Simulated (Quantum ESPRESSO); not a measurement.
**SiC (Moissanite 3C): from the cell to the phonon bands**

Wanted: phonon bands, density of states and zone-centre response of SiC (Moissanite 3C).

Program: Quantum ESPRESSO 7.5. Level of theory: DFT PBE, scalar-relativistic, plane waves, PseudoDojo norm-conserving pseudopotentials. Results are calculated unless marked as measured.

The experiments to compare with:

For SiC, 3C polytype (zincblende) (single crystals from silicon oxide and carbon black reaction at 2800 K, annealed in air), “On melting of silicon carbide under pressure” (2012, arxiv:1210.3244) quotes earlier work: lattice constant a (a of cubic 3C-SiC starting crystals) 4.357 Å [Starting-material characterisation; no method, uncertainty or temperature given].

For SiC, cubic 3C zincblende (literature value), “Insight into the structural, elastic and electronic properties of a new orthorhombic 6O-SiC polytype” (2020, pmc:7200658) quotes earlier work: band gap (indirect gap) 2.4 eV [literature value; measurement temperature and method not stated].

“Infrared properties of SiC particles” (1999, arxiv:astro-ph/9903031) quotes from earlier work for SiC, 3C (beta, cubic zinc blende) (literature average; scatter up to 0.2): ε∞ (high-frequency dielectric constant) 6.49 [average of published experimental values; polytype label garbled in the row, 3C inferred …].

For SiC, zincblende 3C (polycrystalline, some 6H present) (un-implanted polycrystalline wafer, mainly 3C with some 6H), “The effects of helium, strontium, and silver triple ions implanted into SiC” (2023, pmc:10585298) gives, by Raman spectroscopy, 532 nm: Raman mode (TO, upper component of the split transverse peak) about 794.3 cm⁻¹ [polycrystalline mixed 3C/6H wafer; TO peak is split, unlike ideal 3C].

For SiC, 3C (zinc blende) (high-purity CVD 3C-SiC wafer, 292 K), “Optical properties of silicon carbide for astrophysical applications I. New laboratory infrared reflectance spectra and optical constants” (2008, arxiv:0803.1210) gives, by FTIR reflectance, classical dispersion analysis: infrared mode (TO at Gamma) about 797.5 cm⁻¹ [TO position from reflectance band and dispersion fit; imperfect surface polish].

Most raw output is cut from this account.

### 1. Starting point

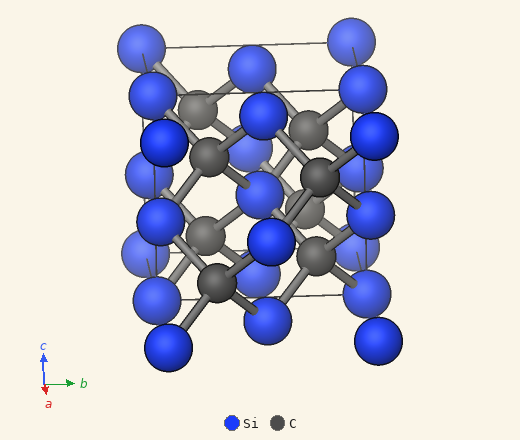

The starting structure, seen slightly off an axis (silicon blue, carbon dark grey). 2×1×1 cells are drawn. This picture shows the conventional cell, with its axes. Bonds to atoms that aren't drawn are left out. Some periodic images of atoms are drawn too.

Structure file:

```
Si C
1.0
    -2.17900    0.00000    2.17900
     0.00000    2.17900    2.17900
    -2.17900    2.17900    0.00000
Si C
1 1
Direct
  0.00000 0.00000 0.00000
  0.25000 0.25000 0.25000
```

### 2. A probe with smearing

Before anything dear is run, a loose run with smearing shows whether this is a metal and how far the cell is from rest.

probe.in

```
&CONTROL
  calculation = 'scf'
  prefix      = 'x'
  outdir      = './tmp'
  pseudo_dir  = './pseudo'
  tprnfor     = .true.
  tstress     = .true.
  verbosity   = 'high'
/
&SYSTEM
  ibrav       = 2
  celldm(1)   = 8.23542645
  nat         = 2
  ntyp        = 2
  ecutwfc     = 90.0
  occupations = 'smearing'
  smearing    = 'gaussian'
  degauss     = 0.01
/
&ELECTRONS
  conv_thr         = 1.0d-07
  mixing_beta      = 0.7
  electron_maxstep = 100
/
ATOMIC_SPECIES
 Si     28.0850  Si.upf
 C      12.0110  C.upf
ATOMIC_POSITIONS crystal
 Si     0.000000000   0.000000000   0.000000000
 C      0.250000000   0.250000000   0.250000000
K_POINTS automatic
 8 8 8 0 0 0
```

Run with:

```sh
$ OMP_NUM_THREADS=1 mpirun -n 4 pw.x -nk 4 -in probe.in > probe.out
```

It took 3.2 s on 4 MPI ranks of Arm Neoverse V1, shared host.

This step gave:

| Item | Value |
| --- | --- |
| volume per atom | 10.35 Å³ |
| pressure | 3.283 GPa |
| gap on the k-mesh | 1.362 eV |

A gap of 1.4 eV opens on this mesh, so the crystal is taken as an insulator; the start stands at 3.3 GPa.

### 3. Relaxing the cell and atoms

The relaxation runs at a cutoff a fifth above that of the response, since stress converges more slowly with the basis than frequencies do. Forces and stress are brought to rest with tight thresholds.

relax.in

```
&CONTROL
  calculation   = 'vc-relax'
  prefix        = 'x'
  outdir        = './tmp'
  pseudo_dir    = './pseudo'
  tprnfor       = .true.
  tstress       = .true.
  forc_conv_thr = 2.0d-05
  etot_conv_thr = 1.0d-07
  nstep         = 40
/
&SYSTEM
  ibrav       = 2
  celldm(1)   = 8.23542645
  nat         = 2
  ntyp        = 2
  ecutwfc     = 108
  occupations = 'fixed'
  nbnd        = 6
/
&ELECTRONS
  conv_thr         = 1.0d-11
  mixing_beta      = 0.7
  electron_maxstep = 100
/
&IONS
/
&CELL
  press_conv_thr = 0.2
/
ATOMIC_SPECIES
 Si     28.0850  Si.upf
 C      12.0110  C.upf
ATOMIC_POSITIONS crystal
 Si     0.000000000   0.000000000   0.000000000
 C      0.250000000   0.250000000   0.250000000
K_POINTS automatic
 10 10 10 0 0 0
```

Run with:

```sh
$ OMP_NUM_THREADS=1 mpirun -n 4 pw.x -nk 4 -in relax.in > relax.out
```

Run time: 23 s. Hardware: 4 MPI ranks; 93 s of CPU time.

The steps of the relaxation:

| step | energy less that of the first step (eV) | largest force (eV/Å) | pressure (GPa) | volume (Å³) |
| --- | --- | --- | --- | --- |
| 1 | 0.0000 | 0.0000 | 3.27 | 20.69 |
| 2 | -0.0031 | 0.0000 | -0.34 | 21.04 |
| 3 | -0.0032 | 0.0000 | -0.01 | 21.01 |
| 4 | -0.0032 | 0.0000 | 0.00 | 21.00 |
| 5 | -0.0032 | 0.0000 | 0.00 | 21.00 |

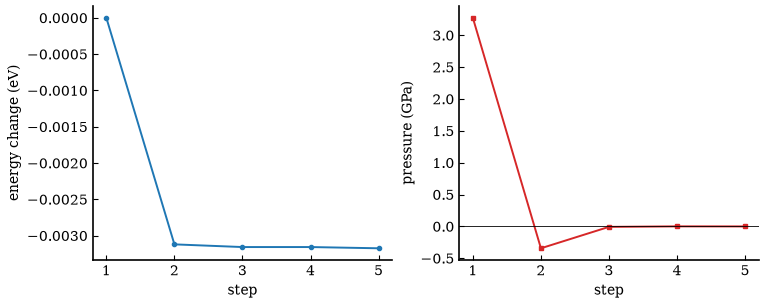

Energy and pressure along the relaxation.

| conventional cell, symmetrised | before | after | change |
| --- | --- | --- | --- |
| a (Å) | 4.358 | 4.380 | +0.5 % |
| b (Å) | 4.358 | 4.380 | +0.5 % |
| c (Å) | 4.358 | 4.380 | +0.5 % |
| volume (Å³/atom) | 10.35 | 10.50 | +1.5 % |

The relaxed structure:

```xyz
2
Lattice="-2.1899 0.0000 2.1899 0.0000 2.1899 2.1899 -2.1899 2.1899 0.0000" Properties=species:S:1:pos:R:3 pbc="T T T"
Si    0.0000    0.0000    0.0000
C    -1.0950    1.0950    1.0950
```

The last row of the table of steps is pw.x's closing run on a basis chosen anew for the final cell, so its energy can jump.

Numbers from this step:

| Property | Result |
| --- | --- |
| volume per atom | 10.50 Å³ |
| pressure | 0 GPa |
| gap on the k-mesh | 1.376 eV |

The volume changes by +1.5 % from the cell with which this run began.

### 4. Ground state

The response is built on this ground state, so it is converged far tighter than an energy would need. With a gap, occupations are fixed, which also allows the response to an electric field.

scf.in

```
&CONTROL
  calculation = 'scf'
  prefix      = 'x'
  outdir      = './tmp'
  pseudo_dir  = './pseudo'
  tprnfor     = .true.
  tstress     = .true.
/
&SYSTEM
  ibrav       = 2
  celldm(1)   = 8.27673518
  nat         = 2
  ntyp        = 2
  ecutwfc     = 90.0
  occupations = 'fixed'
  nbnd        = 6
/
&ELECTRONS
  conv_thr         = 1.0d-12
  mixing_beta      = 0.7
  electron_maxstep = 100
/
ATOMIC_SPECIES
 Si     28.0850  Si.upf
 C      12.0110  C.upf
ATOMIC_POSITIONS crystal
 Si     0.000000000   0.000000000   0.000000000
 C      0.250000000   0.250000000   0.250000000
K_POINTS automatic
 12 12 12 0 0 0
```

Run with:

```sh
$ OMP_NUM_THREADS=1 mpirun -n 4 pw.x -nk 4 -in scf.in > scf.out
```

Elapsed: 9.1 s, on 4 MPI ranks; 36 s of CPU time.

Numbers from this step:

| Quantity | Value |
| --- | --- |
| pressure | 0.002 GPa |

The cell stands at 0.002 GPa, close enough for phonons.

### 5. Phonons on a q mesh

Linear response treats each wavevector in the unit cell, with no supercell; the 4×4×4 mesh fixes the range of the force constants to be had.

ph.in

```
phonons
&INPUTPH
  prefix = 'x'
  outdir = './tmp'
  fildyn = 'x.dyn'
  tr2_ph = 1.0d-18
  epsil  = .true.
  ldisp  = .true.
  nq1    = 4
  nq2    = 4
  nq3    = 4
/
```

Run with:

```sh
$ OMP_NUM_THREADS=1 mpirun -n 4 ph.x -nk 4 -in ph.in > ph.out
```

Elapsed: 46 min, on 4 MPI ranks.

Read from the output:

```
miss of the charge sum rule                                        : 0.001380 e
largest acoustic frequency at the zone centre before the sum rule  : -1.36 cm⁻¹
highest optical zone-centre mode (no LO-TO term)                   : 777.0 cm⁻¹
lowest optical zone-centre mode                                    : 777.0 cm⁻¹
mean high-frequency dielectric constant                            : 6.965
largest Born charge in size (third of the trace)                   : 2.691 e
lowest mode on the q mesh (acoustic ones at the zone centre apart) : 195.1 cm⁻¹
```

Frequencies (cm⁻¹) at each irreducible wavevector; negative means imaginary. Frequencies by wavevector:

| q (fractions) | star | mode 1 | mode 2 | mode 3 | mode 4 | mode 5 | mode 6 |
| --- | --- | --- | --- | --- | --- | --- | --- |
| 0 0 0 | 1 | -1.36 | -1.36 | -1.36 | 777 | 777 | 777 |
| 0 0 0.25 | 8 | 195.1 | 195.1 | 396.5 | 762.5 | 762.5 | 898.2 |
| 0 0 -0.5 | 4 | 259 | 259 | 600.5 | 750.2 | 750.2 | 815.5 |
| 0 0.25 0.25 | 6 | 271.7 | 271.7 | 393.8 | 760.2 | 760.2 | 901.4 |
| 0 0.25 -0.5 | 24 | 324.5 | 397.4 | 531.6 | 745.7 | 751.9 | 838.7 |
| 0 0.25 -0.25 | 12 | 286.3 | 390.6 | 477.4 | 742.6 | 762.9 | 856.3 |
| 0 -0.5 -0.5 | 3 | 361.1 | 361.1 | 621.9 | 744.4 | 744.4 | 805 |
| 0.25 -0.5 -0.25 | 6 | 394.4 | 454.7 | 525.8 | 719.2 | 755 | 835.7 |

Born charge (rows field, columns displacement), before the sum rule (e), principal values of the symmetric part by kind of site:

| atom | atoms with these values | low | middle | high | mean |
| --- | --- | --- | --- | --- | --- |
| Si1 | 1 | 2.69 | 2.69 | 2.69 | 2.69 |
| C2 | 1 | -2.69 | -2.69 | -2.69 | -2.69 |

In full for Si1:

```
2.69 0.00 0.00
0.00 2.69 0.00
0.00 0.00 2.69
```

High-frequency dielectric tensor:

```
6.96 0.00 0.00
0.00 6.96 0.00
0.00 0.00 6.96
```

The acoustic modes at Γ come out as far as 1.4 cm⁻¹ from zero, where they should vanish, a small numerical error; the Born charges miss their sum rule by 0.0014 e, which is good.

### 6. Force constants in real space

The dynamical matrices of the mesh are Fourier-transformed to force constants in real space, after the long-range dipole part is taken out.

q2r.in

```
&INPUT
  fildyn = 'x.dyn'
  zasr   = 'crystal'
  flfrc  = 'x.fc'
/
```

Run with:

```sh
$ q2r.x < q2r.in > q2r.out
```

Wall time 0.46 s (1 thread).

### 7. Interpolated phonon bands

From the force constants any wavevector is cheap; points of the mesh come back as solved, but for the sum rule and, in polar crystals, the LO-TO term at Γ; the rest is interpolation.

matdyn.in

```
&INPUT
  asr              = 'crystal'
  flfrc            = 'x.fc'
  flfrq            = 'x.freq'
  flvec            = 'x.modes'
  q_in_band_form   = .true.
  q_in_cryst_coord = .true.
/
8
  0.0000000   0.0000000   0.0000000  12  ! GAMMA
  0.0000000   0.5000000   0.5000000  12  ! X
  0.0000000   0.6250000   0.3750000   1  ! U
 -0.3750000   0.3750000  -0.0000000  12  ! K
  0.0000000   0.0000000   0.0000000  12  ! GAMMA
  0.0000000   0.5000000  -0.0000000  12  ! L
 -0.2500000   0.5000000   0.2500000  12  ! W
  0.0000000   0.5000000   0.5000000   1  ! X
```

Run with:

```sh
$ matdyn.x -in matdyn.in > matdyn.out
```

Run time: 0.47 s. Hardware: 1 thread.

Read from the output:

```yaml
lowest_frequency_on_the_path: 0 cm⁻¹
```

Matdyn.x, sum rule crystal. The phonon branches at the labelled points (cm⁻¹):

| point | branch 1 | branch 2 | branch 3 | branch 4 | branch 5 | branch 6 |
| --- | --- | --- | --- | --- | --- | --- |
| Γ | 0 | 0 | 0 | 777 | 777 | 945 |
| X | 361 | 361 | 622 | 744 | 744 | 805 |
| U | 349 | 436 | 556 | 734 | 739 | 837 |
| jump to K | 349 | 436 | 556 | 734 | 739 | 837 |
| Γ | 0 | 0 | 0 | 777 | 777 | 945 |
| L | 259 | 259 | 600 | 750 | 750 | 816 |
| W | 394 | 455 | 526 | 719 | 755 | 836 |
| X | 361 | 361 | 622 | 744 | 744 | 805 |

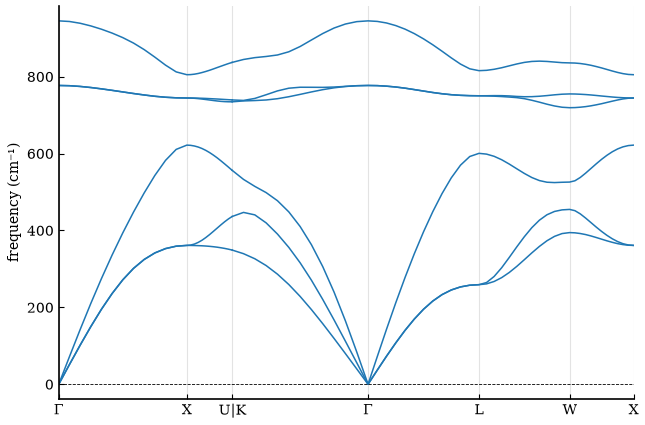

Phonon branches along the path.

All branches are real along the path.

### 8. Density of states

Sums over the zone need many more wavevectors than were solved, so the interpolation is sampled on a dense mesh.

matdyn.in

```
&INPUT
  asr    = 'crystal'
  flfrc  = 'x.fc'
  dos    = .true.
  fldos  = 'x.dos'
  nk1    = 18
  nk2    = 18
  nk3    = 18
  deltaE = 1.0
/
```

Run with:

```sh
$ matdyn.x -in matdyn.in > matdyn.out
```

It took 12 s on 1 thread.

Numbers from this step:

```yaml
share_of_modes_beyond_3i_cm_minus1_on_the_dense_interpolated_mesh: 0
zero_point_energy_per_atom: 108.4 meV
heat_capacity_at_300_k: 13.75 J/(mol atoms K)
vibrational_entropy_at_300_k: 8.691 J/(mol atoms K)
```

The phonon density of states has structure finer than the step of the table below, so its rows give means over 50 cm⁻¹, whole bins alone (the curve runs from 0 to 942 cm⁻¹). Peaks (cm⁻¹: height): total 360.0: 0.0154, 750.0: 0.106, 840.0: 0.0395; C 750.0: 0.0869, 840.0: 0.036; Si 360.0: 0.0129, 528.0: 0.0126, 750.0: 0.0186, 840.0: 0.00353.

Tetrahedra. Table of phonon density of states by wavenumber; means over each step; values in 1/cm⁻¹/cell:

| wavenumber (cm⁻¹) | total | C | Si |
| --- | --- | --- | --- |
| 50 | 8.4e-5 | 2.6e-5 | 6.0e-5 |
| 100 | 4.3e-4 | 1.3e-4 | 3.1e-4 |
| 150 | 0.00109 | 3.1e-4 | 7.9e-4 |
| 200 | 0.00236 | 6.3e-4 | 0.00173 |
| 250 | 0.00586 | 0.00145 | 0.00441 |
| 300 | 0.00988 | 0.00215 | 0.00772 |
| 350 | 0.0128 | 0.00223 | 0.0106 |
| 400 | 0.00804 | 0.00119 | 0.00685 |
| 450 | 0.00470 | 7.2e-4 | 0.00398 |
| 500 | 0.00517 | 6.7e-4 | 0.00450 |
| 550 | 0.00823 | 4.8e-4 | 0.00776 |
| 600 | 0.00133 | 4.8e-5 | 0.00128 |
| 650 | 0 | 0 | 0 |
| 700 | 3.5e-4 | 3.4e-4 | 1.1e-5 |
| 750 | 0.0391 | 0.0319 | 0.00719 |
| 800 | 0.00155 | 0.00134 | 2.0e-4 |
| 850 | 0.0151 | 0.0135 | 0.00167 |
| 900 | 0.00343 | 0.00260 | 8.3e-4 |

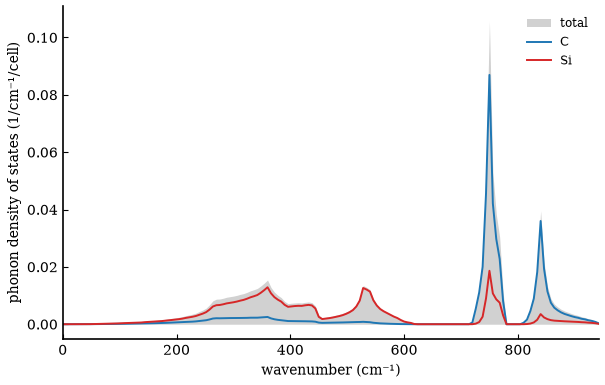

Phonon density of states against wavenumber.

Harmonic thermodynamic functions per atom, summed over the density of states scaled to three modes an atom; melting is ignored. Thermodynamic functions:

| T (K) | F_vib (meV/atom) | S (J/mol-atom/K) | C_V (J/mol-atom/K) |
| --- | --- | --- | --- |
| 0 | 108.4 | 0 | 0 |
| 50 | 108.4 | 0.069 | 0.255 |
| 100 | 108.2 | 0.756 | 2.274 |
| 200 | 105.8 | 4.203 | 8.452 |
| 300 | 99.16 | 8.691 | 13.75 |
| 400 | 87.81 | 13.17 | 17.29 |
| 500 | 71.99 | 17.29 | 19.51 |
| 600 | 52.13 | 20.98 | 20.94 |
| 700 | 28.64 | 24.28 | 21.89 |
| 800 | 1.91 | 27.25 | 22.55 |
| 900 | -27.74 | 29.93 | 23.02 |
| 1000 | -60.06 | 32.38 | 23.36 |

At 300 K the heat capacity has reached 55 % of the Dulong-Petit value.

### 9. Zone-centre analysis

A rigid shift of the crystal must cost nothing, but grids and finite bases break this; the acoustic sum rule is imposed before the matrix is diagonalised again. With Born charges the intensities follow, and the static dielectric tensor.

dynmat.in

```
&INPUT
  fildyn = 'x.dyn1'
  asr    = 'simple'
  fileig = 'dynmat.eig'
  lperm  = .true.
/
```

Run with:

```sh
$ dynmat.x -in dynmat.in > dynmat.out
```

Wall time 0.45 s (1 thread).

Read from the output:

```
mean static dielectric constant : 10.30
```

Unit eigenvectors of the mass-weighted matrix after the sum rule; no LO-TO term. Modes at Γ, with each element's share of the kinetic energy:

| mode | frequency (cm⁻¹) | symmetry | Si % | C % |
| --- | --- | --- | --- | --- |
| 1 | 0.0 | acoustic | 70 | 30 |
| 2 | 0.0 | acoustic | 70 | 30 |
| 3 | 0.0 | acoustic | 70 | 30 |
| 4 | 777.0 | T2 | 30 | 70 |
| 5 | 777.0 | T2 | 30 | 70 |
| 6 | 777.0 | T2 | 30 | 70 |

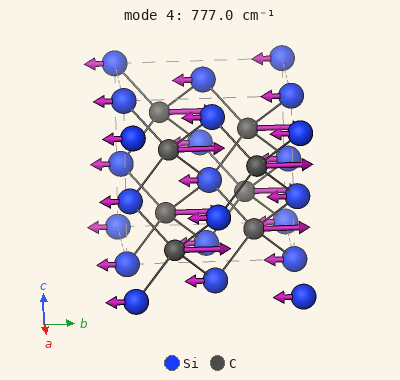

Displacement patterns of mode 4 at Γ; arrows are exaggerated. Bonds to atoms that aren't drawn are left out. 2×1×1 conventional cells are drawn. Some periodic images of atoms are drawn too.

Degenerate modes summed, no LO-TO term. Infrared lines, with heights relative to the strongest:

| position (cm⁻¹) | lines merged | label | IR intensity, relative |
| --- | --- | --- | --- |
| 777 | 3 | T2 | 100 |

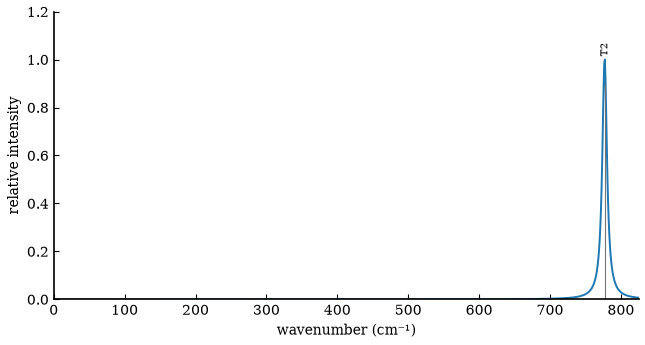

The infrared spectrum, broadened with Lorentzians of width 8 cm⁻¹; bars mark the lines.

Static dielectric tensor (ions relaxed, fixed cell):

```
10.30  0.00  0.00
 0.00 10.30  0.00
 0.00  0.00 10.30
```

The rule moves no optical mode by more than 0.1 cm⁻¹.

### 10. Check by a frozen phonon

The atoms are moved along one mode, by 0.015 Å at most in any Cartesian component, and the restoring forces give its frequency without the response code: a check of the response kernel of this functional.

frozen.in

```
&CONTROL
  calculation = 'scf'
  prefix      = 'x'
  outdir      = './tmp'
  pseudo_dir  = './pseudo'
  tprnfor     = .true.
/
&SYSTEM
  ibrav       = 2
  celldm(1)   = 8.27673518
  nat         = 2
  ntyp        = 2
  ecutwfc     = 90.0
  occupations = 'fixed'
  nbnd        = 6
/
&ELECTRONS
  conv_thr         = 1.0d-11
  mixing_beta      = 0.7
  electron_maxstep = 100
/
ATOMIC_SPECIES
 Si     28.0850  Si.upf
 C      12.0110  C.upf
ATOMIC_POSITIONS crystal
 Si     0.001464655  -0.001464655   0.001464655
 C      0.246575233   0.253424767   0.246575233
K_POINTS automatic
 12 12 12 0 0 0
```

Run with:

```sh
$ OMP_NUM_THREADS=1 mpirun -n 4 pw.x -nk 4 -in frozen.in > frozen.out
```

The job ended after 20 s (4 MPI ranks).

Numbers from this step:

```yaml
gap_on_the_k_mesh: 1.275 eV
frequency_from_the_forces: 776.8 cm⁻¹
frequency_from_linear_response: 777 cm⁻¹
```

The forces give 776.8 cm⁻¹ against 777.0 cm⁻¹ from linear response after the sum rule.

### 11. Sum rules set otherwise: a sum rule for molecules or wires on a crystal

This rule also removes rotations, which suits wires and not a crystal; it is tried to see the harm.

dynmat.in

```
&INPUT
  fildyn = 'x.dyn1'
  asr    = 'one-dim'
  fileig = 'dynmat.eig'
  lperm  = .true.
/
```

Run with:

```sh
$ dynmat.x -in dynmat.in > dynmat.out
```

The job ended after 0.45 s (1 thread).

The program raised no error, yet the settings are not those of a careful run.

The fault: a sum rule for molecules or wires on a crystal; 1 optical mode is projected out to zero frequency, as if it were a rotation, and the static dielectric tensor is spoilt.

For a crystal the rule has to be 'simple' or 'crystal'.

Zone-centre frequencies as printed; negative means imaginary. Modes:

| mode | frequency (cm⁻¹) |
| --- | --- |
| 1 | 0 |
| 2 | 0 |
| 3 | 0 |
| 4 | 0 |
| 5 | 777 |
| 6 | 777 |

### 12. Sum rules set otherwise (asr no)

Without the rule the raw error of the acoustic modes shows.

dynmat.in

```
&INPUT
  fildyn = 'x.dyn1'
  asr    = 'no'
  fileig = 'dynmat.eig'
  lperm  = .true.
/
```

Run with:

```sh
$ dynmat.x -in dynmat.in > dynmat.out
```

The job ended after 0.44 s (1 thread).

Zone-centre frequencies as printed; negative means imaginary. Modes:

| mode | frequency (cm⁻¹) |
| --- | --- |
| 1 | -1.36 |
| 2 | -1.36 |
| 3 | -1.36 |
| 4 | 777 |
| 5 | 777 |
| 6 | 777 |

Against the first rule no mode moves by more than 1.4 cm⁻¹.

### 13. The LO-TO splitting (1 0 0)

A longitudinal polar mode sets up a macroscopic field that stiffens it; the term hangs on the direction from which q goes to zero.

dynmat.in

```
&INPUT
  fildyn = 'x.dyn1'
  asr    = 'simple'
  fileig = 'dynmat.eig'
  q(1)   = 1.0
  q(2)   = 0.0
  q(3)   = 0.0
/
```

Run with:

```sh
$ dynmat.x -in dynmat.in > dynmat.out
```

It took 0.44 s on 1 thread.

Read from the output:

```yaml
highest_mode_moved_by_the_lo_to_term: 945 cm⁻¹
```

Zone-centre frequencies as printed; negative means imaginary. Modes:

| mode | frequency (cm⁻¹) |
| --- | --- |
| 1 | 0 |
| 2 | 0 |
| 3 | 0 |
| 4 | 777 |
| 5 | 777 |
| 6 | 945 |

The field moves one mode, from 777 to 945 cm⁻¹; the others stay.

### 14. The dispersion under another sum rule (asr all)

The sum rule corrects the force constants themselves, so it can shift branches at any wavevector, low ones most.

matdyn.in

```
&INPUT
  asr              = 'all'
  flfrc            = 'x.fc'
  flfrq            = 'x.freq'
  flvec            = 'x.modes'
  q_in_band_form   = .true.
  q_in_cryst_coord = .true.
/
8
  0.0000000   0.0000000   0.0000000   8  ! GAMMA
  0.0000000   0.5000000   0.5000000   8  ! X
  0.0000000   0.6250000   0.3750000   1  ! U
 -0.3750000   0.3750000  -0.0000000   8  ! K
  0.0000000   0.0000000   0.0000000   8  ! GAMMA
  0.0000000   0.5000000  -0.0000000   8  ! L
 -0.2500000   0.5000000   0.2500000   8  ! W
  0.0000000   0.5000000   0.5000000   1  ! X
```

Run with:

```sh
$ matdyn.x -in matdyn.in > matdyn.out
```

The job ended after 0.47 s (1 thread).

At the labelled points the branches move by no more than 0.1 cm⁻¹. The log warns that this rule wants the long-range part of the force constants stored apart (write_lr, read_lr) in a polar crystal, which was not done.

(Part 1 of 2 ends here.)

[Host names and launcher messages were left out of these logs when they were recorded.]

[Logs are printed without paths, hosts, clocks, repeated set-up lines and the standing remarks that a program may print on its own settings, such as how far it seeks lower states.]

[Hosts, paths, dates, database ids (printed as entryN), source tags and the programs' standing remarks are cut or masked in the printed files.]
